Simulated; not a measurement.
**Run report: C3H9ClFNO2W, molecular dynamics (part 1 of 2)**

C3H9ClFNO2W, SMILES C[N]=[W]([F])([Cl])([O]C)[O]C, computed with UKS r2SCAN-rvv10/def2-SVP.

The geometry comes from this level: PBE0-D4/def2-TZVP. Figures and captions count atoms from 1; the log counts them from 0 in places.

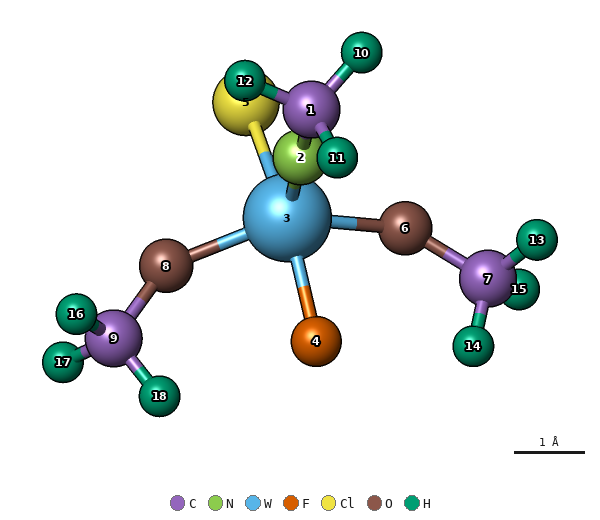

Fig. 1: The input geometry (ball-and-stick view, seen at a tilt; atoms are numbered from 1 in the order of the input). Sticks mark near contacts.

### Input file
```yaml
crystal:
  periodic: [false, false, false]
  atoms:
    - {symbol: C, position_ang: [2.417013, -1.322520, -0.074262]}
    - {symbol: N, position_ang: [1.348253, -0.420946, 0.117008]}
    - {symbol: W, position_ang: [0.023388, 0.647035, 0.338385]}
    - {symbol: F, position_ang: [-1.361863, -0.378113, -0.521184]}
    - {symbol: Cl, position_ang: [0.967517, 2.433685, 1.477311]}
    - {symbol: O, position_ang: [-0.130208, 1.678843, -1.213037]}
    - {symbol: C, position_ang: [-0.578795, 1.574034, -2.530511]}
    - {symbol: O, position_ang: [-0.884370, 0.104618, 1.880046]}
    - {symbol: C, position_ang: [-1.784467, -0.869963, 2.313244]}
    - {symbol: H, position_ang: [3.248817, -0.829680, -0.586413]}
    - {symbol: H, position_ang: [2.085993, -2.166931, -0.687222]}
    - {symbol: H, position_ang: [2.774187, -1.709558, 0.884679]}
    - {symbol: H, position_ang: [0.251923, 1.302406, -3.189151]}
    - {symbol: H, position_ang: [-1.358699, 0.809145, -2.596896]}
    - {symbol: H, position_ang: [-0.986942, 2.536214, -2.849552]}
    - {symbol: H, position_ang: [-1.242437, -1.703995, 2.769421]}
    - {symbol: H, position_ang: [-2.458256, -0.434392, 3.055237]}
    - {symbol: H, position_ang: [-2.368852, -1.238482, 1.464497]}
basis:
  gaussian: {orbitals: def2-SVP}
magnetization: {spin_polarized: true, initial_magnetization: 0}
hamiltonian: {xc: {name: r2SCAN}, dispersion: rvv10}
md: {timestep: 1 fs, n_steps: 30, ensemble: nvt_langevin, temperature: 1000, initial_velocities: maxwell_boltzmann, friction: 0.01, seed: 7}
```

Launch command:
```bash
dft run in.yaml --threads 4 --pin off --events-out ev --progress --plain --max-ram 41984MiB --backend cuda --devices 0, --max-vram 37GiB
```

### The program's output
```
Functional definition: r2SCAN+rVV10
  name "r2SCAN+rVV10"
  cite "Furness, Kaplan, Ning, Perdew & Sun, J. Phys. Chem. Lett. 11, 8208 (2020) doi:10.1021/acs.jpclett.0c02405"
  cite "Furness, Kaplan, Ning, Perdew & Sun, J. Phys. Chem. Lett. 11, 9248 (2020) doi:10.1021/acs.jpclett.0c03077"
  cite "Vydrov & Van Voorhis, J. Chem. Phys. 133, 244103 (2010) doi:10.1063/1.3521275"
  cite "Sabatini, Gorni & de Gironcoli, Phys. Rev. B 87, 041108(R) (2013) doi:10.1103/PhysRevB.87.041108"
  cite "Ning et al., Phys. Rev. B 106, 075422 (2022) doi:10.1103/PhysRevB.106.075422"
  parent "r2scan"
  parameter k0 = 0.174
  parameter k1 = 0.065
  parameter a1 = 4.9479
  exchange = r2scan_x(k0 = k0, k1 = k1, a1 = a1)
  correlation = r2scan_c + rvv10(11.95, 0.0093)
2104 factors; their error is unknown
mean field evaluation 1: about -25868.6994 eV, gradient 7.3e1 eV
mean field evaluation 2: about -25688.8108 eV, gradient 2.0e2 eV
mean field evaluation 4: about -25887.3433 eV, gradient 2.8e1 eV
mean field evaluation 8: about -25890.6249 eV, gradient 5.9e-1 eV
mean field evaluation 16: about -25890.5417 eV, gradient 3.1e-3 eV
mean field -25890.54168469 eV, -951.4598576729 hartree, gradient 9.1e-6 eV, S^2 0.000000; 0 other end points of the search recorded, 0 dependent functions left out
the calculation of the forces begins
reference -25890.54171205 eV, -951.4598586782 hartree; 45, 45 occupied and 148, 148 virtual orbitals, 2104 factors
md step     0: t =     0.00 fs  T =   944.4 K  F+E_penalty+E_count = -25890.54168469 eV  E_kin = 2.197420 eV  (41 SCF iters)
these checks for a lower state are left out or cut short: starts, cluster_reference, orbital_swaps, neighbouring_geometries, increment
2104 factors; their error is unknown
mean field -25890.35188021 eV, -951.4528824869 hartree, gradient 1.5e-5 eV, S^2 0.000000; 0 other end points of the search recorded, 0 dependent functions left out
the calculation of the forces begins
reference -25890.35190760 eV, -951.4528834935 hartree; 45, 45 occupied and 148, 148 virtual orbitals, 2104 factors
md step     1: t =     1.00 fs  T =   846.5 K  F+E_penalty+E_count = -25890.35188021 eV  E_kin = 1.969452 eV  (39 SCF iters)
[... from here on the SCF iterations and repeated set-up lines of each step are left out, up to the last step ...]
md step     2: t =     2.00 fs  T =   742.5 K  F+E_penalty+E_count = -25890.05625673 eV  E_kin = 1.727669 eV  (40 SCF iters)
md step     3: t =     3.00 fs  T =   723.4 K  F+E_penalty+E_count = -25889.88343080 eV  E_kin = 1.683134 eV  (40 SCF iters)
md step     4: t =     4.00 fs  T =   676.2 K  F+E_penalty+E_count = -25889.79518955 eV  E_kin = 1.573229 eV  (40 SCF iters)
md step     5: t =     5.00 fs  T =   635.6 K  F+E_penalty+E_count = -25889.70070627 eV  E_kin = 1.478850 eV  (40 SCF iters)
md step     6: t =     6.00 fs  T =   603.7 K  F+E_penalty+E_count = -25889.59945069 eV  E_kin = 1.404587 eV  (41 SCF iters)
md step     7: t =     7.00 fs  T =   542.9 K  F+E_penalty+E_count = -25889.50250634 eV  E_kin = 1.263176 eV  (40 SCF iters)
md step     8: t =     8.00 fs  T =   573.2 K  F+E_penalty+E_count = -25889.49633205 eV  E_kin = 1.333756 eV  (42 SCF iters)
md step     9: t =     9.00 fs  T =   663.4 K  F+E_penalty+E_count = -25889.71981468 eV  E_kin = 1.543570 eV  (40 SCF iters)
md step    10: t =    10.00 fs  T =   779.0 K  F+E_penalty+E_count = -25889.99807530 eV  E_kin = 1.812453 eV  (40 SCF iters)
md step    11: t =    11.00 fs  T =   795.2 K  F+E_penalty+E_count = -25890.08281708 eV  E_kin = 1.850122 eV  (39 SCF iters)
md step    12: t =    12.00 fs  T =   747.5 K  F+E_penalty+E_count = -25889.97164326 eV  E_kin = 1.739091 eV  (40 SCF iters)
md step    13: t =    13.00 fs  T =   652.9 K  F+E_penalty+E_count = -25889.83364647 eV  E_kin = 1.519029 eV  (40 SCF iters)
md step    14: t =    14.00 fs  T =   629.2 K  F+E_penalty+E_count = -25889.76670413 eV  E_kin = 1.463914 eV  (40 SCF iters)
md step    15: t =    15.00 fs  T =   621.7 K  F+E_penalty+E_count = -25889.75144890 eV  E_kin = 1.446578 eV  (39 SCF iters)
md step    16: t =    16.00 fs  T =   618.9 K  F+E_penalty+E_count = -25889.71571757 eV  E_kin = 1.440065 eV  (41 SCF iters)
md step    17: t =    17.00 fs  T =   569.3 K  F+E_penalty+E_count = -25889.61640291 eV  E_kin = 1.324687 eV  (40 SCF iters)
md step    18: t =    18.00 fs  T =   511.9 K  F+E_penalty+E_count = -25889.49380323 eV  E_kin = 1.190947 eV  (40 SCF iters)
md step    19: t =    19.00 fs  T =   544.6 K  F+E_penalty+E_count = -25889.48009073 eV  E_kin = 1.267016 eV  (41 SCF iters)
md step    20: t =    20.00 fs  T =   562.5 K  F+E_penalty+E_count = -25889.61763895 eV  E_kin = 1.308848 eV  (41 SCF iters)
md step    21: t =    21.00 fs  T =   646.9 K  F+E_penalty+E_count = -25889.71138925 eV  E_kin = 1.505205 eV  (40 SCF iters)
md step    22: t =    22.00 fs  T =   639.3 K  F+E_penalty+E_count = -25889.62319677 eV  E_kin = 1.487507 eV  (41 SCF iters)
md step    23: t =    23.00 fs  T =   597.0 K  F+E_penalty+E_count = -25889.49689964 eV  E_kin = 1.389010 eV  (40 SCF iters)
md step    24: t =    24.00 fs  T =   640.3 K  F+E_penalty+E_count = -25889.46548974 eV  E_kin = 1.489885 eV  (40 SCF iters)
md step    25: t =    25.00 fs  T =   654.8 K  F+E_penalty+E_count = -25889.47702617 eV  E_kin = 1.523614 eV  (41 SCF iters)
md step    26: t =    26.00 fs  T =   660.4 K  F+E_penalty+E_count = -25889.41092913 eV  E_kin = 1.536499 eV  (41 SCF iters)
md step    27: t =    27.00 fs  T =   587.1 K  F+E_penalty+E_count = -25889.25627823 eV  E_kin = 1.365915 eV  (41 SCF iters)
md step    28: t =    28.00 fs  T =   548.3 K  F+E_penalty+E_count = -25889.13281139 eV  E_kin = 1.275652 eV  (42 SCF iters)
md step    29: t =    29.00 fs  T =   547.8 K  F+E_penalty+E_count = -25889.14342067 eV  E_kin = 1.274615 eV  (41 SCF iters)
these checks for a lower state are left out or cut short: starts, cluster_reference, orbital_swaps, neighbouring_geometries, increment
2104 factors; their error is unknown
mean field evaluation 256: about -25889.2852 eV, gradient 1.7e-5 eV
mean field -25889.28518605 eV, -951.4136821996 hartree, gradient 1.7e-5 eV, S^2 0.000000; 0 other end points of the search recorded, 0 dependent functions left out
the calculation of the forces begins
reference -25889.28521420 eV, -951.4136832340 hartree; 45, 45 occupied and 148, 148 virtual orbitals, 2104 factors
2104 factors; their error is unknown
mean field -25889.28518605 eV, -951.4136821996 hartree, gradient 1.8e-5 eV, S^2 0.000000; 1 other end points of the search recorded, 0 dependent functions left out
the calculation of the forces begins
reference -25889.28521420 eV, -951.4136832340 hartree; 45, 45 occupied and 148, 148 virtual orbitals, 2104 factors
md step    30: t =    30.00 fs  T =   601.8 K  F+E_penalty+E_count = -25889.28518605 eV  E_kin = 1.400259 eV  (43 SCF iters)
```

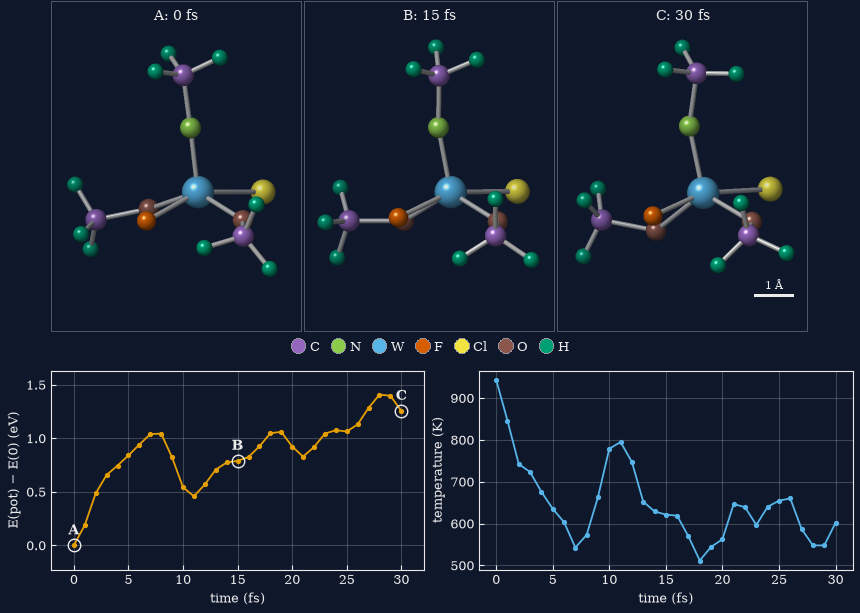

Fig. 2: Frames of the molecular dynamics (ball-and-stick, seen at a tilt) above the curves, on which the letters mark them. The trajectory kept here has 31 frames over 30 fs. The temperature starts at 944 K, ranges from 512 to 944 K and averages 597 K over the second half. The potential energy ends 1.256 eV above its first value. After an unweighted best fit of the last frame on the first, the root-mean-square displacement is 0.42 Å, and H18 has moved furthest (0.81 Å).

```
Total energy: -25889.28521420 eV, -951.4136832340 hartree
Atom 0 at     2.640713    -1.138159    -0.059163 Å, force    -2.932657    -1.526353     1.048374 eV/Å
Atom 1 at     1.369735    -0.535812     0.366877 Å, force    -0.636152     1.283637    -0.217699 eV/Å
Atom 2 at     0.022955     0.629269     0.366444 Å, force    -0.648360    -2.408614     3.222850 eV/Å
Atom 3 at    -1.173038    -0.528248    -0.580090 Å, force    -0.048488     0.079172    -0.458856 eV/Å
Atom 4 at     0.996491     2.443151     1.392019 Å, force     0.291735     0.320411     0.654613 eV/Å
Atom 5 at    -0.107575     1.754347    -1.083822 Å, force    -0.182707     0.533258    -1.234635 eV/Å
Atom 6 at    -0.521646     1.500032    -2.379396 Å, force    -2.148251     2.291701    -1.642368 eV/Å
Atom 7 at    -1.346766     0.370477     1.806375 Å, force     1.610086    -0.634517    -0.830611 eV/Å
Atom 8 at    -1.745639    -0.878988     2.423894 Å, force     1.216906     0.497529    -2.351919 eV/Å
Atom 9 at     3.088378    -0.354932    -0.679430 Å, force     1.025452    -0.453222     0.061999 eV/Å
Atom 10 at     2.304237    -2.086202    -0.637256 Å, force     0.926408     1.318462     0.353922 eV/Å
Atom 11 at     3.095020    -1.534965     0.908208 Å, force     0.400455     0.787212    -1.278701 eV/Å
Atom 12 at     0.099504     0.791998    -2.829061 Å, force     1.339838    -1.649561    -0.972947 eV/Å
Atom 13 at    -1.581297     1.130015    -2.448727 Å, force     0.617015     0.137433     0.372216 eV/Å
Atom 14 at    -0.490687     2.427293    -3.084183 Å, force     0.131645    -0.971632     1.437069 eV/Å
Atom 15 at    -1.039924    -1.157883     3.174590 Å, force     0.410282     0.225462     1.647367 eV/Å
Atom 16 at    -2.780292    -0.779871     2.717564 Å, force    -0.497718    -0.225216     0.391068 eV/Å
Atom 17 at    -1.547865    -1.724643     1.718116 Å, force    -0.875489     0.394837    -0.201743 eV/Å
Dipole moment:     0.279599    -0.585575    -0.387274 e Å
```

### Trajectory as extended XYZ (Å, eV, eV/Å), 12 of the 31 frames kept, from step=0 to step=30
```
18
Properties=species:S:1:pos:R:3:forces:R:3 step=0 time_fs=0.0 energy=-25890.54169 temperature=944.4
C     2.4170   -1.3225   -0.0743   -0.1699   0.1492   0.0328
N     1.3483   -0.4209    0.1170    0.5255  -0.4627  -0.1102
W     0.0234    0.6470    0.3384   -0.2716   0.5284   0.2032
F    -1.3619   -0.3781   -0.5212   -0.1609  -0.1001  -0.0908
Cl    0.9675    2.4337    1.4773    0.1449   0.2452   0.1597
O    -0.1302    1.6788   -1.2130   -0.0382   0.1799  -0.3456
C    -0.5788    1.5740   -2.5305    0.0936   0.0857   0.1571
O    -0.8844    0.1046    1.8800   -0.1974  -0.1521   0.3048
C    -1.7845   -0.8700    2.3132    0.1316   0.1513   0.0206
H     3.2488   -0.8297   -0.5864    0.2759   0.1173  -0.1572
H     2.0860   -2.1669   -0.6872   -0.0646  -0.2725  -0.1836
H     2.7742   -1.7096    0.8847    0.1364  -0.1411   0.2775
H     0.2519    1.3024   -3.1892    0.2351  -0.0839  -0.2204
H    -1.3587    0.8091   -2.5969   -0.2467  -0.2407  -0.0137
H    -0.9869    2.5362   -2.8496   -0.1325   0.2726  -0.1263
H    -1.2424   -1.7040    2.7694    0.1409  -0.2663   0.1416
H    -2.4583   -0.4344    3.0552   -0.2201   0.0997   0.2226
H    -2.3689   -1.2385    1.4645   -0.1820  -0.1100  -0.2718
18
Properties=species:S:1:pos:R:3:forces:R:3 step=3 time_fs=3.0 energy=-25889.88343 temperature=723.4
C     2.4534   -1.3012   -0.0893   -1.3232   1.3234  -0.6123
N     1.3466   -0.4414    0.1269   -0.1688  -0.0162  -0.2211
W     0.0242    0.6456    0.3393    0.4764   0.2501  -0.0134
F    -1.3393   -0.4087   -0.5085   -0.2803  -0.1062  -0.3590
Cl    0.9678    2.4436    1.4642    0.1933   0.2488   0.1990
O    -0.1262    1.6815   -1.2026   -0.3432   0.8770  -0.2050
C    -0.5944    1.5853   -2.4910    2.3470  -2.5377  -1.6768
O    -0.9118    0.1497    1.8466   -1.3919  -1.2559   1.1325
C    -1.7980   -0.8944    2.3206    2.0691   1.2078   1.5457
H     3.1715   -0.7216   -0.6884    0.7221  -0.5062   0.4942
H     2.1350   -2.1777   -0.6091   -0.4596  -0.8770  -1.2709
H     2.6497   -1.7235    0.8593    1.6503  -0.2023   1.5588
H     0.3286    1.1980   -3.1564   -1.9634   0.6133   0.9739
H    -1.4137    0.8492   -2.5407    0.0416  -0.2180  -0.0315
H    -0.9478    2.4722   -2.9637   -0.2706   1.5551   0.0113
H    -1.1286   -1.6563    2.8242   -0.7843   0.5454  -0.1525
H    -2.4722   -0.3790    3.0502    0.1557  -0.7066  -0.3976
H    -2.3039   -1.3772    1.5112   -0.6700  -0.1949  -0.9753
```

Cost: the run behind this (18 atoms in its input) needed 1.9 min (wall time) on one NVIDIA H100 GPU, with 4 threads of AMD EPYC 7R13. The host and GPU were shared, so the time is rough. The program was a development build.
